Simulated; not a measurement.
# NiO2 (P-3m1): relaxing the cell for a phonon run

Aim: bring NiO2 (P-3m1) to small forces and stress, as phonons need.

Calculated with an electronic-structure code; DFT PBEsol, scalar-relativistic, plane waves, PAW.

**1. Starting point**

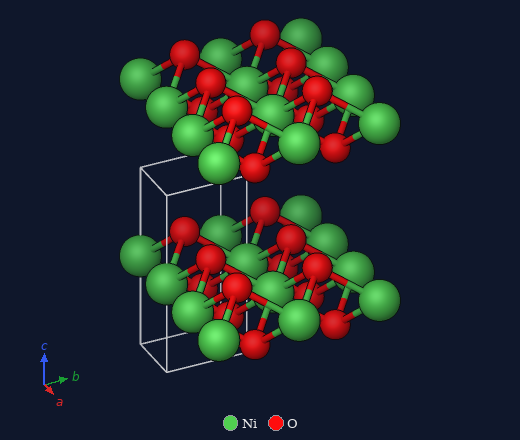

The starting structure, seen slightly off an axis (nickel green, oxygen red). 3×2×2 cells are drawn. Some periodic images of atoms are drawn too.

**2. A coarse first look**

First a cheap look: the gap decides the mesh and the occupations, the pressure tells how far the cell has to move.

The input, input.yaml:

```yaml
crystal:
  lattice:
    - [2.798781865, 0.0, 0.0]
    - [-1.3993909325, 2.4238161948, 0.0]
    - [0.0, 0.0, 4.618273]
  atoms:
    - { symbol: Ni, position: [0.0, 0.0, 0.5] }
    - { symbol: O, position: [0.66666667, 0.33333333, 0.706039] }
    - { symbol: O, position: [0.33333333, 0.66666667, 0.293961] }
kpoints:
  mp_grid: { grid: [9, 9, 4] }
hamiltonian:
  xc: pbesol
scf:
  occupations: { method: gaussian, width: 0.1 }
output:
  forces: true
  stress: true
  eigenvalues: true
```

The run is started by

```bash
> dft run input.yaml --threads 4 --pin off --max-ram 7168MiB --backend cpu --events-out ev --progress --plain --runs-dir out
```

Numbers of over 12 decimals in the logs are rounded to 6 here.

Log:

```text
Engine: dft, aarch64-unknown-linux-gnu
Pseudopotentials: kind: paw
Pseudopotential: Ni, paw, valence charge 18, recommended cutoff 420 eV (normal), Ni.paw
Pseudopotential: O, paw, valence charge 6, recommended cutoff 420 eV (normal), O.paw
Functional definition: PBEsol
  exchange = pbesol_x
  correlation = pbesol_c
Crystal: 3 atoms, lattice volume = 31.329 Å³
[...]
P = ⅓ Tr σ = -4.5869 GPa (-45.869 kbar)
--- Band table (eV; the first three rows and the last of 43) ---
  k-point 0: bands = [... 11 lower, 6.1270, 6.1270, 6.4522, 6.8043, 9.3979, 9.3979, 14.7571, 18.1256]
  k-point 1: bands = [... 11 lower, 5.7511, 6.1085, 6.1085, 7.0339, 9.4182, 9.4182, 15.4667, 17.9191]
  k-point 2: bands = [... 11 lower, 5.1463, 6.0889, 6.0889, 7.1087, 9.4385, 9.4385, 16.8518, 17.0008]
  k-point 42: bands = [... 11 lower, 4.1826, 5.4431, 6.3931, 6.3931, 8.8079, 8.8079, 20.7250, 21.8365]
[key lines of the parts left out:]
SCF converged after 7 iterations
Free energy (F): -6923.824900 eV
Fermi energy:    7.728332 eV
```

Elapsed: 1.1 s, on 4 threads of Arm Neoverse N1, shared host; peak memory 0.3 GiB; 3.4 s of CPU time.

This run has no spin polarisation, although Ni can carry a moment.

A gap read on the k-mesh alone can miss the band edges.

This step gave:

```
pressure           : -4.587 GPa
gap on the k-mesh  : 1.013 eV
volume per atom    : 10.44 Å³
direct gap on mesh : 1.171 eV
```

The coarse mesh shows a gap of 1.01 eV and a pressure of -4.6 GPa.

**3. Bringing the structure to rest**

The cell and atoms are relaxed, since residual forces and stress would shift the frequencies.

input.yaml, the sections that differ from step 2:

```yaml
kpoints:
  mp_grid: { grid: [12, 12, 6] }
scf:
  occupations: { method: gaussian, width: 0.02 }
output:
  forces: true
  stress: true
  eigenvalues: true
  write_density: true
  write_potential: true
  elf: true
  volumetric_format: npy
relax:
  adjacent_minimum: "off"
  f_tol: 0.005
  max_steps: 80
  cell: { stress_tol: 0.05 }
# crystal, hamiltonian: as in step 2
```

Log:

```text
[...]
Crystal: 3 atoms, lattice volume = 31.329 Å³
Basis set: ecut = 420 eV, 603 PW (Γ), exchange–correlation on 40×40×64 points (8 copies of the dense FFT grid, shifted against one another)
Bands: 19, of which v1, the nominal top of the filled ones, is band 15 counted from 1 (14 counted from 0)
Symmetry: 12 space group operations
[...]
k-points: 100 of 864
[...]
SCF iter   1: F=—  HF=-6923.840101 eV  |F-HF|=—  |Δ(HF+E_count)|=         —  Δρ=1.52e-2  dr2=4.25e-2  ethr=1.77e-3  ⟨swp⟩=5.7  Hψ=8473  notcnv=0
[...]
SCF iter   7: F=-6923.825030 eV  HF=-6923.825030 eV  |F-HF|=1.03e-8  |Δ(HF+E_count)|=   1.09e-7  Δρ=7.25e-6  dr2=7.71e-9  ethr=2.58e-10  ⟨swp⟩=6.1  Hψ=12492  notcnv=0
SCF 1 converged in 7 iterations: F = -6923.825030 eV  dr2 = 7.71e-9
[...]
relax step   1: F+E_penalty+E_count = -6923.82502974 eV  Δ(F+E_penalty+E_count) = +0.000e0 eV  max|allowed force component| = 4.749e-1 eV/Å  Δτ_max = 0.0000 Å  P = -4.589 GPa  Ω = 31.329 Å³  (7 SCF iters, dr2 threshold 1.00e-7 eV, accepted)
Crystal: 3 atoms, lattice volume = 31.490 Å³
Basis set: ecut = 420 eV, 627 PW (Γ), exchange–correlation on 40×40×64 points (8 copies of the dense FFT grid, shifted against one another)
[...]
iter 1 solved again at ethr=4.87e-5 eV; its pass at ethr=3.10e-3 eV (dr2=1.46e-2 eV) is discarded
[...]
SCF iter   6: F=-6923.834086 eV  HF=-6923.834086 eV  |F-HF|=5.89e-9  |Δ(HF+E_count)|=   1.43e-7  Δρ=1.41e-5  dr2=2.93e-8  ethr=1.00e-9  ⟨swp⟩=10.5  Hψ=15013  notcnv=0
SCF 2 converged in 6 iterations: F = -6923.834086 eV  dr2 = 2.93e-8
relax step   2: F+E_penalty+E_count = -6923.83408561 eV  Δ(F+E_penalty+E_count) = -9.056e-3 eV  max|allowed force component| = 2.579e-1 eV/Å  Δτ_max = 0.0175 Å  P = -2.718 GPa  Ω = 31.490 Å³  energy of the carried Pulay correction = -9.466e-4 eV  (6 SCF iters, dr2 threshold 3.00e-7 eV, accepted)
Crystal: 3 atoms, lattice volume = 31.631 Å³
Basis set: ecut = 420 eV, 615 PW (Γ), exchange–correlation on 40×40×64 points (8 copies of the dense FFT grid, shifted against one another)
[...]
SCF iter   6: F=-6923.837745 eV  HF=-6923.837745 eV  |F-HF|=2.37e-8  |Δ(HF+E_count)|=   1.93e-7  Δρ=2.04e-5  dr2=6.67e-8  ethr=1.00e-9  ⟨swp⟩=11.5  Hψ=15789  notcnv=0
SCF 3 converged in 6 iterations: F = -6923.837745 eV  dr2 = 6.67e-8
  Residual-converged pass: ⟨swp⟩=1.0  Hψ=2302  notcnv=0  max |occ|·‖R‖ = 7.1e-9 eV (tolerance 1.0e-8 eV)  dr2=6.67e-8  dr2_onsite=1.45e-8  max |Δocc| = 1.1e-273
relax step   3: F+E_penalty+E_count = -6923.83774456 eV  Δ(F+E_penalty+E_count) = -3.659e-3 eV  max|allowed force component| = 2.937e-2 eV/Å  Δτ_max = 0.0210 Å  P = +0.179 GPa  Ω = 31.631 Å³  energy of the carried Pulay correction = -1.765e-3 eV  (6 SCF iters, dr2 threshold 3.00e-7 eV, accepted)
[... from here on, the SCF cycles and remarks between the steps are left out ...]
relax step   4: F+E_penalty+E_count = -6923.83833168 eV  Δ(F+E_penalty+E_count) = -5.871e-4 eV  max|allowed force component| = 3.461e-3 eV/Å  Δτ_max = 0.0042 Å  P = -0.023 GPa  Ω = 31.542 Å³  energy of the carried Pulay correction = -1.248e-3 eV  (5 SCF iters, dr2 threshold 8.07e-8 eV, accepted)
relax step   5: F+E_penalty+E_count = -6923.83993451 eV  Δ(F+E_penalty+E_count) = -1.603e-3 eV  max|allowed force component| = 3.232e-3 eV/Å  Δτ_max = 0.0000 Å  P = +0.072 GPa  Ω = 31.542 Å³  stress off target by 2.60e-1 GPa  SCF on the basis re-selected at this cell (its energy is not comparable with the rows above)  (7 SCF iters)
relax step   6: F+E_penalty+E_count = -6923.83888127 eV  Δ(F+E_penalty+E_count) = +1.053e-3 eV  max|allowed force component| = 9.880e-3 eV/Å  Δτ_max = 0.0070 Å  P = +0.106 GPa  Ω = 31.762 Å³  energy of the carried Pulay correction = -1.352e-3 eV  (6 SCF iters, dr2 threshold 1.69e-7 eV, accepted)
relax step   7: F+E_penalty+E_count = -6923.83802665 eV  Δ(F+E_penalty+E_count) = +8.546e-4 eV  max|allowed force component| = 1.147e-3 eV/Å  Δτ_max = 0.0037 Å  P = +0.005 GPa  Ω = 31.912 Å³  energy of the carried Pulay correction = -2.303e-3 eV  (5 SCF iters, dr2 threshold 1.40e-7 eV, accepted)
relax step   8: F+E_penalty+E_count = -6923.83766942 eV  Δ(F+E_penalty+E_count) = +3.572e-4 eV  max|allowed force component| = 3.748e-4 eV/Å  Δτ_max = 0.0016 Å  P = -0.000 GPa  Ω = 31.968 Å³  energy of the carried Pulay correction = -2.667e-3 eV  (7 SCF iters, accepted)
relax step   9: F+E_penalty+E_count = -6923.84067047 eV  Δ(F+E_penalty+E_count) = -3.001e-3 eV  max|allowed force component| = 2.782e-4 eV/Å  Δτ_max = 0.0000 Å  P = +0.051 GPa  Ω = 31.968 Å³  stress off target by 1.75e-1 GPa  SCF on the basis re-selected at this cell (its energy is not comparable with the rows above)  (7 SCF iters)
relax step  10: F+E_penalty+E_count = -6923.83930346 eV  Δ(F+E_penalty+E_count) = +1.367e-3 eV  max|allowed force component| = 1.900e-3 eV/Å  Δτ_max = 0.0073 Å  P = +0.038 GPa  Ω = 32.223 Å³  energy of the carried Pulay correction = -1.544e-3 eV  (6 SCF iters, dr2 threshold 7.67e-8 eV, accepted)
relax step  11: F+E_penalty+E_count = -6923.83886729 eV  Δ(F+E_penalty+E_count) = +4.362e-4 eV  max|allowed force component| = 5.236e-5 eV/Å  Δτ_max = 0.0018 Å  P = -0.004 GPa  Ω = 32.294 Å³  energy of the carried Pulay correction = -1.988e-3 eV  (5 SCF iters, dr2 threshold 7.33e-9 eV, accepted)
relax step  12: F+E_penalty+E_count = -6923.84096676 eV  Δ(F+E_penalty+E_count) = -2.099e-3 eV  max|allowed force component| = 1.516e-4 eV/Å  Δτ_max = 0.0000 Å  P = +0.019 GPa  Ω = 32.294 Å³  stress off target by 1.13e-1 GPa  SCF on the basis re-selected at this cell (its energy is not comparable with the rows above)  (7 SCF iters)
relax step  13: F+E_penalty+E_count = -6923.83985042 eV  Δ(F+E_penalty+E_count) = +1.116e-3 eV  max|allowed force component| = 9.805e-4 eV/Å  Δτ_max = 0.0056 Å  P = +0.001 GPa  Ω = 32.496 Å³  energy of the carried Pulay correction = -1.201e-3 eV  (6 SCF iters, dr2 threshold 3.21e-8 eV, accepted)
relax step  14: F+E_penalty+E_count = -6923.84104268 eV  Δ(F+E_penalty+E_count) = -1.192e-3 eV  max|allowed force component| = 9.859e-4 eV/Å  Δτ_max = 0.0000 Å  P = +0.013 GPa  Ω = 32.496 Å³  stress off target by 8.53e-2 GPa  SCF on the basis re-selected at this cell (its energy is not comparable with the rows above)  (7 SCF iters)
relax step  15: F+E_penalty+E_count = -6923.84018524 eV  Δ(F+E_penalty+E_count) = +8.574e-4 eV  max|allowed force component| = 1.559e-3 eV/Å  Δτ_max = 0.0042 Å  P = +0.009 GPa  Ω = 32.648 Å³  energy of the carried Pulay correction = -8.978e-4 eV  (6 SCF iters, dr2 threshold 1.82e-8 eV, accepted)
relax step  16: F+E_penalty+E_count = -6923.84111747 eV  Δ(F+E_penalty+E_count) = -9.322e-4 eV  max|allowed force component| = 1.583e-3 eV/Å  Δτ_max = 0.0000 Å  P = +0.018 GPa  Ω = 32.648 Å³  stress off target by 6.79e-2 GPa  SCF on the basis re-selected at this cell (its energy is not comparable with the rows above)  (7 SCF iters)
relax step  17: F+E_penalty+E_count = -6923.84047902 eV  Δ(F+E_penalty+E_count) = +6.385e-4 eV  max|allowed force component| = 1.085e-3 eV/Å  Δτ_max = 0.0030 Å  P = -0.019 GPa  Ω = 32.761 Å³  energy of the carried Pulay correction = -6.496e-4 eV  (6 SCF iters, dr2 threshold 1.15e-8 eV, accepted)
[...]
SCF iter   6: F=-6923.841128 eV  HF=-6923.841128 eV  |F-HF|=9.09e-13  |Δ(HF+E_count)|=  1.91e-11  Δρ=2.98e-7  dr2=1.28e-11  ethr=1.00e-12  ⟨swp⟩=6.2  Hψ=9260  notcnv=0
SCF 18 converged in 6 iterations: F = -6923.841128 eV  dr2 = 1.28e-11
relax step  18: F+E_penalty+E_count = -6923.84112768 eV  Δ(F+E_penalty+E_count) = -6.487e-4 eV  max|allowed force component| = 1.037e-3 eV/Å  Δτ_max = 0.0000 Å  P = +0.015 GPa  Ω = 32.761 Å³  stress off target by 4.93e-2 GPa  SCF on the basis re-selected at this cell (its energy is not comparable with the rows above)  (6 SCF iters)
[...]
SCF converged after 6 iterations
Free energy (F): -6923.841128 eV
[...]
Internal energy: -6923.841128 eV  (E = F + TS)
E sigma→0 (E₀):  -6923.841128 eV
Fermi energy:    7.065553 eV
[...]
--- Forces (eV/Å), atoms counted from 1 ---
  atom   1  Ni     0.00000000     0.00000000     0.00000000
  atom   2  O      0.00000000    -0.00000000     0.00103691
  atom   3  O      0.00000000     0.00000000    -0.00103691
  max |Σ_I F_I| component: 1.39e-17 eV/Å
--- Stress (GPa, compression-positive) ---
       -0.002544      -0.000000      -0.000000
       -0.000000      -0.002544      -0.000000
        0.000000      -0.000000       0.049270
  P = ⅓ Tr σ = 0.0147 GPa (0.147 kbar)
--- Band table (eV; the first three rows and the last of 100) ---
  k-point 0: bands = [... 11 lower, 5.4252, 5.4252, 5.5470, 6.2309, 8.8589, 8.8589, 14.0689, 17.5477]
  k-point 1: bands = [... 11 lower, 5.2908, 5.4214, 5.4214, 6.3263, 8.8638, 8.8638, 14.3683, 17.4384]
  k-point 2: bands = [... 11 lower, 4.8508, 5.4135, 5.4135, 6.4280, 8.8729, 8.8729, 15.1492, 17.0005]
  k-point 99: bands = [... 11 lower, 3.5522, 4.7264, 5.7543, 5.7543, 8.1635, 8.1635, 20.1289, 21.5062]
--- Relaxed structure (12 steps of the walk, 12 accepted, 6 SCFs on fresh bases) ---
  F+E_penalty+E_count = -6923.84112768 eV   max|allowed force component| = 1.037e-3 eV/Å   (the final SCF, on the basis selected at the relaxed cell)
  cell:  # Å, volume = 32.7609 Å³
    - [2.784526, 0, 0]
    - [-1.392263, 2.411470, 0]
    - [0, 0, 4.878914]
  atoms:
    - { symbol: Ni, position: [0, 0, 0.500000] }
    - { symbol: O, position: [0.666667, 0.333333, 0.691208] }
    - { symbol: O, position: [0.333333, 0.666667, 0.308792] }
```

Wall time 64 s (4 threads); peak memory 0.39 GiB; 2.4 min of CPU time.

Step by step:

| step | energy less that of the first step (eV) | largest force component (eV/Å) | pressure (GPa) | volume (Å³) |
| --- | --- | --- | --- | --- |
| 1 | 0.0000 | 0.4749 | -4.59 | 31.33 |
| 2 | -0.0091 | 0.2579 | -2.72 | 31.49 |
| 3 | -0.0127 | 0.0294 | 0.18 | 31.63 |
| 4 | -0.0133 | 0.0035 | -0.02 | 31.54 |
| 5* | -0.0149 | 0.0032 | 0.07 | 31.54 |
| 6 | -0.0139 | 0.0099 | 0.11 | 31.76 |
| 7 | -0.0130 | 0.0011 | 0.01 | 31.91 |
| 8 | -0.0126 | 0.0004 | 0.00 | 31.97 |
| 9* | -0.0156 | 0.0003 | 0.05 | 31.97 |
| 10 | -0.0143 | 0.0019 | 0.04 | 32.22 |
| 11 | -0.0138 | 0.0001 | 0.00 | 32.29 |
| 12* | -0.0159 | 0.0002 | 0.02 | 32.29 |
| 13 | -0.0148 | 0.0010 | 0.00 | 32.50 |
| 14* | -0.0160 | 0.0010 | 0.01 | 32.50 |
| 15 | -0.0152 | 0.0016 | 0.01 | 32.65 |
| 16* | -0.0161 | 0.0016 | 0.02 | 32.65 |
| 17 | -0.0154 | 0.0011 | -0.02 | 32.76 |
| 18* | -0.0161 | 0.0010 | 0.01 | 32.76 |

Relaxation steps marked * repeat the geometry before them on a plane-wave basis chosen anew for their cell, so energy and pressure can jump there.

Forces are held to the 12 operations that the run works with; a distortion that breaks them can't arise in this run.

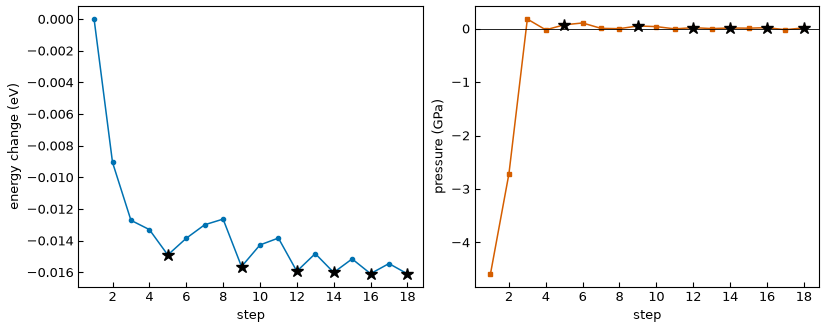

Energy and pressure along the relaxation. Stars mark steps on a basis chosen anew.

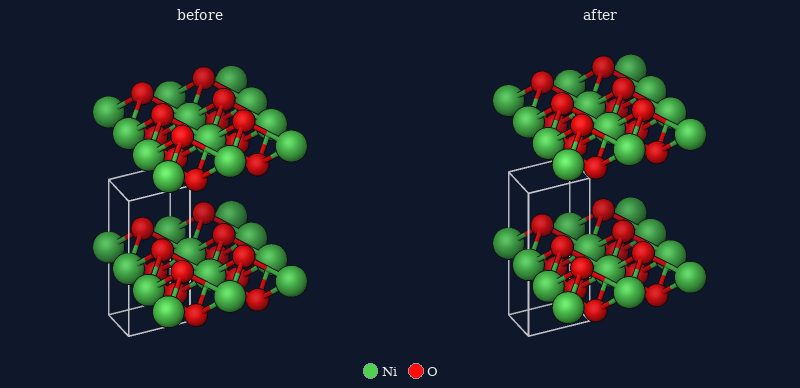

Before and after, at one scale.

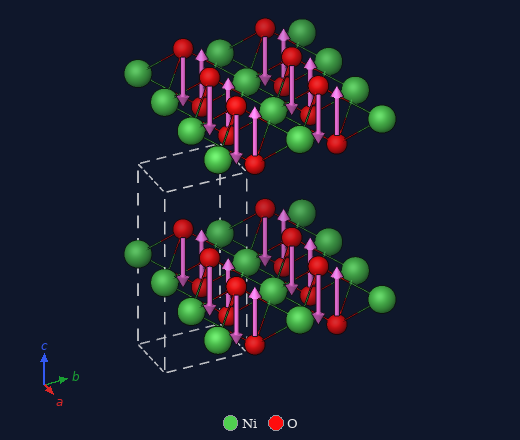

Displacements in the relaxation, exaggerated, measured against the changing cell; the longest in the cell stands for 0.07 Å. 3×2×2 cells are drawn. Some periodic images of atoms are drawn too.

| conventional cell, symmetrised | before | after | change |
| --- | --- | --- | --- |
| a (Å) | 2.799 | 2.785 | -0.5 % |
| b (Å) | 2.799 | 2.785 | -0.5 % |
| c (Å) | 4.618 | 4.879 | +5.6 % |
| volume (Å³/atom) | 10.44 | 10.92 | +4.6 % |

The atoms that moved most (Å, as changes of fractional coordinates times the final cell):

| atom | dx | dy | dz | length |
| --- | --- | --- | --- | --- |
| O2 | 0.000 | 0.000 | -0.072 | 0.072 |
| O3 | 0.000 | 0.000 | 0.072 | 0.072 |

The relaxed structure:

```xyz
3
Lattice="2.7845 0.0000 0.0000 -1.3923 2.4115 0.0000 0.0000 0.0000 4.8789" Properties=species:S:1:pos:R:3 pbc="T T T"
Ni    0.0000    0.0000    2.4395
O     1.3923    0.8038    3.3723
O     0.0000    1.6076    1.5066
```

Numbers from this step:

| Quantity | Value |
| --- | --- |
| pressure | 0.01473 GPa |
| gap on the k-mesh | 1.040 eV |
| volume per atom | 10.92 Å³ |
| direct gap on mesh | 1.276 eV |

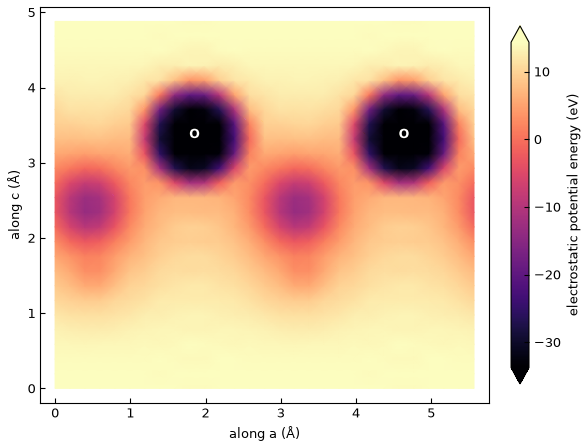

Electrostatic potential energy in the ac plane at fractional y = 0.333, with atoms of O within 0.2 Å of it. With pseudopotentials it is smooth inside the atoms' cores, unlike the true potential.

[end of part 1 of 2]

[Logs are printed without paths, hosts, clocks, repeated set-up lines and the standing remarks that a program may print on its own settings, such as how far it seeks lower states.]

[Hosts, paths, dates, database ids (printed as entryN), source tags and the programs' standing remarks are cut or masked in the printed files.]
